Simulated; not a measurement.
**What a change does: single-point calculation on Fe3RhN**

System: Fe3RhN (Pm-3m, 5 atoms in the cell).
Method of run 1: Kohn-Sham DFT of a periodic cell, PBE, built-in PAW, spin-polarised.

The structure derives from a Materials Project entry. Text and figures count atoms from 1; the logs count them from 0 in places.

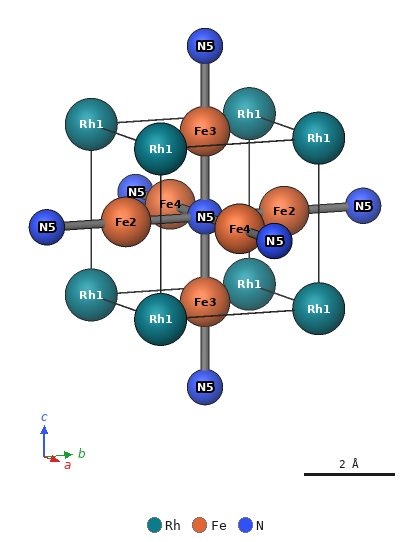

Fig. 1: The structure as given in the input (ball-and-stick view of the cell of the calculation, seen slightly off an axis; bonded neighbours outside the cell are drawn too; atoms are numbered from 1 in the order of the input). An atom can appear more than once, as a periodic image.

The input, run 1:
```yaml
crystal:
  lattice:
    - [3.8394358033, 0.0, 0.0]
    - [0.0, 3.8394358033, 0.0]
    - [0.0, 0.0, 3.8394358033]
  atoms:
    - { symbol: Rh, position: [0.0, 0.0, 0.0], spin: 0.6 }
    - { symbol: Fe, position: [0.5, 0.0, 0.5], spin: -3.0 }
    - { symbol: Fe, position: [0.5, 0.5, 0.0], spin: 3.0 }
    - { symbol: Fe, position: [0.0, 0.5, 0.5], spin: -3.0 }
    - { symbol: "N", position: [0.5, 0.5, 0.5] }
hamiltonian:
  xc: pbe
  pseudopotentials: { kind: paw }
magnetization:
  spin_polarized: true
kpoints:
  mp_grid: { grid: [7, 7, 7] }
scf:
  occupations: { method: fermi_dirac, width: 0.05 }
output:
  forces: true
  stress: true
  eigenvalues: true
```

Command:
```bash
dft run input.yaml --threads 2 --pin off --max-ram 5632MiB --backend cpu --events-out ev --progress --plain --runs-dir out
```

Hardware: 2 threads of Intel Xeon (Granite Rapids), 176 GiB of memory available, shared host.

Output, shortened to warnings, some set-up lines, iterations and results (run 1):
```
Basis set: ecut = 420 eV, 1141 PW (Γ), exchange–correlation on 54×54×54 points (8 copies of the dense FFT grid, shifted against one another)
Symmetry: 16 space group operations
k-points: 40 of 343
Initial density: superposition of atomic densities (chi_scale 0.1, normalization cell, long waves kept (reshape's long-wave potential 0.02 eV rms))
[...]
SCF iter   1: F=—  HF=-20227.544267 eV  |F-HF|=—  |Δ(HF+E_count)|=         —  Δρ=5.23e-2 (↑5.23e-2 ↓3.67e-2)  dr2=1.85e0  dr2_m=4.93e-1  M=-2.836 μB ∫|m|=8.145 μB  β_m=0.30  …
SCF iter   2: F=—  HF=-20227.103692 eV  |F-HF|=—  |Δ(HF+E_count)|=   4.41e-1  Δρ=3.42e-2 (↑3.42e-2 ↓2.28e-2)  dr2=4.33e-1  dr2_m=2.91e-1  M=-2.923 μB ∫|m|=8.196 μB  β_m=0.48  …
SCF iter   3: F=—  HF=-20228.030084 eV  |F-HF|=—  |Δ(HF+E_count)|=   9.26e-1  Δρ=1.74e-2 (↑1.74e-2 ↓1.51e-2)  dr2=6.70e-2  dr2_m=1.12e-1  M=-3.034 μB ∫|m|=8.088 μB  β_m=0.63  …
SCF iter   4: F=—  HF=-20228.385451 eV  |F-HF|=—  |Δ(HF+E_count)|=   3.55e-1  Δρ=1.14e-2 (↑8.54e-3 ↓1.14e-2)  dr2=7.94e-2  dr2_m=3.51e-2  M=-3.161 μB ∫|m|=8.021 μB  β_m=0.81  …
SCF iter   5: F=—  HF=-20228.398843 eV  |F-HF|=—  |Δ(HF+E_count)|=   1.34e-2  Δρ=6.95e-3 (↑6.95e-3 ↓2.88e-3)  dr2=2.60e-2  dr2_m=3.50e-3  M=-3.292 μB ∫|m|=7.943 μB  β_m=0.79  …
[... 7 lines ...]
SCF iter  13: F=—  HF=-20228.412178 eV  |F-HF|=—  |Δ(HF+E_count)|=   3.00e-8  Δρ=1.13e-5 (↑7.27e-6 ↓1.13e-5)  dr2=1.84e-7  dr2_m=6.94e-9  M=-3.334 μB ∫|m|=8.018 μB  β_m=0.98  …
SCF iter  14: F=—  HF=-20228.412178 eV  |F-HF|=—  |Δ(HF+E_count)|=   1.03e-8  Δρ=6.12e-6 (↑2.60e-6 ↓6.12e-6)  dr2=2.74e-8  dr2_m=3.33e-9  M=-3.334 μB ∫|m|=8.018 μB  β_m=0.88  …
SCF iter  15: F=—  HF=-20228.412178 eV  |F-HF|=—  |Δ(HF+E_count)|=   1.12e-9  Δρ=2.65e-6 (↑2.31e-6 ↓2.65e-6)  dr2=7.17e-9  dr2_m=1.29e-9  M=-3.334 μB ∫|m|=8.018 μB  β_m=0.94  …
SCF iter  16: F=-20228.412178 eV  HF=-20228.412178 eV  |F-HF|=1.31e-10  |Δ(HF+E_count)|=  5.89e-10  Δρ=4.55e-7 (↑4.55e-7 ↓3.02e-7)  dr2=1.74e-10  dr2_m=2.53e-11  M=-3.334 μB …
SCF 1 converged in 16 iterations: F = -20228.412178 eV  dr2 = 1.74e-10
SCF converged after 16 iterations
Magnetization: -3.3340 μB (33.3330 up, 36.6670 down)
Absolute magnetization: 8.0196 μB (∫|ρ↑−ρ↓|, with the PAW one-centre terms)
Spin contamination: 2.0980 ħ² per cell (⟨S²⟩ above its minimum at these occupations)
Per-site moments (μB) at R_I (Å): [(-0.4482026153561113, 1.1198925756330878), (-2.323339412943694, 0.791883634430625), (1.939388204777018, 0.791883634430625), (-2.323339412943695, 0.791883634430625), (0.0036031786035304264, 0.791883634430625)]
Free energy (F): -20228.412178 eV
Harris-Foulkes:  -20228.412178 eV  (|F-HF|=1.31e-10)
Internal energy: -20228.354585 eV  (E = F + TS)
E sigma→0 (E₀):  -20228.383381 eV
Entropy (-TS):   -0.057593 eV (-11.519 meV/atom)
Fermi energy:    18.142434 eV
--- Per-component energies (eV) ---
  E_band       = -800.227329
  E_kinetic    = 1749.028295
  E_local      = -8448.391283  (includes V_loc(G=0)·N_el)
  E_nonlocal   = 1062.042733
  E_hartree    = 3415.297160
  E_xc         = -633.280353
  E_vxc        = -807.284758  (∫ρ·V_xc dr)
  E_paw        = -7813.584358  (= ΣΔE_a)
  E_vpaw       = -1186.219567  (= ΣTr[D̂ρ^β])
  E_aug_tail   = 0.003761  (compensation charges beyond the density's cutoff)
  E_ewald      = -9559.470540
  E_smearing   = -0.057593  (= −TS)
  E_closure    = -0.000000  (closes the sum)
  Σ components = -20228.412178   (vs F -20228.412178, Δ=0.00e0)
--- Forces (eV/Å), atoms counted from 1 ---
  atom   1  Rh     0.00000000     0.00000000     0.00000000
  atom   2  Fe    -0.00000000    -0.00000000     0.00000000
  atom   3  Fe     0.00000000     0.00000000     0.00000000
  atom   4  Fe     0.00000000     0.00000000     0.00000000
  atom   5  N      0.00000000     0.00000000     0.00000000
  max |Σ_I F_I| component: 1.26e-28 eV/Å
--- Stress (GPa, compression-positive) ---
       -1.252004       0.000000       0.000000
        0.000000      -1.252004       0.000000
        0.000000       0.000000      -4.029141
  P = ⅓ Tr σ = -2.1777 GPa (-21.777 kbar)
```

The input of run 2 differs as follows (lines with − go, lines with + come):
```diff
-    - { symbol: Fe, position: [0.5, 0.0, 0.5], spin: -3.0 }
+    - { symbol: Fe, position: [0.5, 0.0, 0.5], spin: -1.5 }
-    - { symbol: Fe, position: [0.0, 0.5, 0.5], spin: -3.0 }
+    - { symbol: Fe, position: [0.0, 0.5, 0.5], spin: -1.5 }
```

Predict how the results change.

The energy is the same within 0.01 meV per atom. The SCF takes 15 iterations against 16.

Output, shortened to warnings, some set-up lines, iterations and results (run 2):
```
Basis set: ecut = 420 eV, 1141 PW (Γ), exchange–correlation on 54×54×54 points (8 copies of the dense FFT grid, shifted against one another)
Symmetry: 16 space group operations
k-points: 40 of 343
Initial density: superposition of atomic densities (chi_scale 0.1, normalization cell, long waves kept (reshape's long-wave potential 0.02 eV rms))
[...]
SCF iter   1: F=—  HF=-20227.647991 eV  |F-HF|=—  |Δ(HF+E_count)|=         —  Δρ=1.09e-1 (↑1.09e-1 ↓7.42e-2)  dr2=1.84e0  dr2_m=3.92e0  M=-2.310 μB ∫|m|=7.668 μB  β_m=0.30  …
SCF iter   2: F=—  HF=-20227.180289 eV  |F-HF|=—  |Δ(HF+E_count)|=   4.68e-1  Δρ=7.31e-2 (↑7.31e-2 ↓6.57e-2)  dr2=4.54e-1  dr2_m=2.36e0  M=-2.469 μB ∫|m|=7.808 μB  β_m=0.65  …
SCF iter   3: F=—  HF=-20228.565058 eV  |F-HF|=—  |Δ(HF+E_count)|=    1.38e0  Δρ=2.66e-2 (↑2.66e-2 ↓1.50e-2)  dr2=2.57e-1  dr2_m=1.17e-1  M=-2.886 μB ∫|m|=7.848 μB  β_m=0.59  …
SCF iter   4: F=—  HF=-20228.408378 eV  |F-HF|=—  |Δ(HF+E_count)|=   1.57e-1  Δρ=1.44e-2 (↑7.77e-3 ↓1.44e-2)  dr2=7.60e-2  dr2_m=5.10e-2  M=-3.068 μB ∫|m|=7.958 μB  β_m=0.79  …
SCF iter   5: F=—  HF=-20228.411502 eV  |F-HF|=—  |Δ(HF+E_count)|=   3.12e-3  Δρ=6.48e-3 (↑6.48e-3 ↓4.71e-3)  dr2=7.65e-3  dr2_m=1.29e-2  M=-3.241 μB ∫|m|=7.957 μB  β_m=0.90  …
[... 6 lines ...]
SCF iter  12: F=—  HF=-20228.412178 eV  |F-HF|=—  |Δ(HF+E_count)|=   4.63e-9  Δρ=1.40e-5 (↑7.93e-6 ↓1.40e-5)  dr2=2.29e-7  dr2_m=1.54e-8  M=-3.334 μB ∫|m|=8.018 μB  β_m=0.99  …
SCF iter  13: F=—  HF=-20228.412178 eV  |F-HF|=—  |Δ(HF+E_count)|=  4.37e-11  Δρ=8.75e-6 (↑8.75e-6 ↓5.67e-6)  dr2=6.53e-8  dr2_m=8.55e-9  M=-3.334 μB ∫|m|=8.018 μB  β_m=0.96  …
SCF iter  14: F=—  HF=-20228.412178 eV  |F-HF|=—  |Δ(HF+E_count)|=   5.65e-9  Δρ=4.92e-6 (↑3.03e-6 ↓4.92e-6)  dr2=2.05e-8  dr2_m=3.78e-9  M=-3.334 μB ∫|m|=8.018 μB  β_m=0.98  …
SCF iter  15: F=-20228.412178 eV  HF=-20228.412178 eV  |F-HF|=1.80e-8  |Δ(HF+E_count)|=   1.71e-9  Δρ=3.19e-6 (↑3.19e-6 ↓2.65e-6)  dr2=1.74e-8  dr2_m=5.39e-10  M=-3.334 μB …
SCF 1 converged in 15 iterations: F = -20228.412178 eV  dr2 = 1.74e-8
SCF converged after 15 iterations
Magnetization: -3.3340 μB (33.3330 up, 36.6670 down)
Absolute magnetization: 8.0196 μB (∫|ρ↑−ρ↓|, with the PAW one-centre terms)
Spin contamination: 2.0981 ħ² per cell (⟨S²⟩ above its minimum at these occupations)
Per-site moments (μB) at R_I (Å): [(-0.44819678350973585, 1.1198925756330878), (-2.3233242808791768, 0.791883634430625), (1.9394103690226072, 0.791883634430625), (-2.3233242808791776, 0.791883634430625), (0.00360200188361843, 0.791883634430625)]
Free energy (F): -20228.412178 eV
Harris-Foulkes:  -20228.412178 eV  (|F-HF|=1.80e-8)
Internal energy: -20228.354584 eV  (E = F + TS)
E sigma→0 (E₀):  -20228.383381 eV
Entropy (-TS):   -0.057593 eV (-11.519 meV/atom)
Fermi energy:    18.142424 eV
--- Per-component energies (eV) ---
  E_band       = -800.228211
  E_kinetic    = 1749.027954
  E_local      = -8448.395189  (includes V_loc(G=0)·N_el)
  E_nonlocal   = 1062.043585
  E_hartree    = 3415.300578
  E_xc         = -633.280130
  E_vxc        = -807.284467  (∫ρ·V_xc dr)
  E_paw        = -7813.584604  (= ΣΔE_a)
  E_vpaw       = -1186.219913  (= ΣTr[D̂ρ^β])
  E_aug_tail   = 0.003761  (compensation charges beyond the density's cutoff)
  E_ewald      = -9559.470540
  E_smearing   = -0.057593  (= −TS)
  E_closure    = -0.000000  (closes the sum)
  Σ components = -20228.412178   (vs F -20228.412178, Δ=0.00e0)
--- Forces (eV/Å), atoms counted from 1 ---
  atom   1  Rh    -0.00000000    -0.00000000     0.00000000
  atom   2  Fe     0.00000000     0.00000000     0.00000000
  atom   3  Fe     0.00000000     0.00000000     0.00000000
  atom   4  Fe     0.00000000     0.00000000     0.00000000
  atom   5  N      0.00000000     0.00000000     0.00000000
  max |Σ_I F_I| component: 2.26e-28 eV/Å
--- Stress (GPa, compression-positive) ---
       -1.251910       0.000000       0.000000
        0.000000      -1.251910       0.000000
        0.000000       0.000000      -4.029231
  P = ⅓ Tr σ = -2.1777 GPa (-21.777 kbar)
```

The two runs side by side:

```tsv
quantity	run 1	run 2
outcome	converged	converged
free energy per atom (eV)	−4045.6824	−4045.6824
energy per atom, smearing taken to zero (eV)	−4045.6767	−4045.6767
gap on the mesh (eV)	0.00	0.00
net moment of the cell (μB)	−3.33	−3.33
absolute moment of the cell (μB)	8.02	8.02
pressure (GPa)	−2.18	−2.18
largest force (eV/Å)	0.000	0.000
SCF iterations	16	15
irreducible k-points	40	40
plane waves at Γ	1141	1141
wall time (shared host)	6.7 s	7.4 s
```
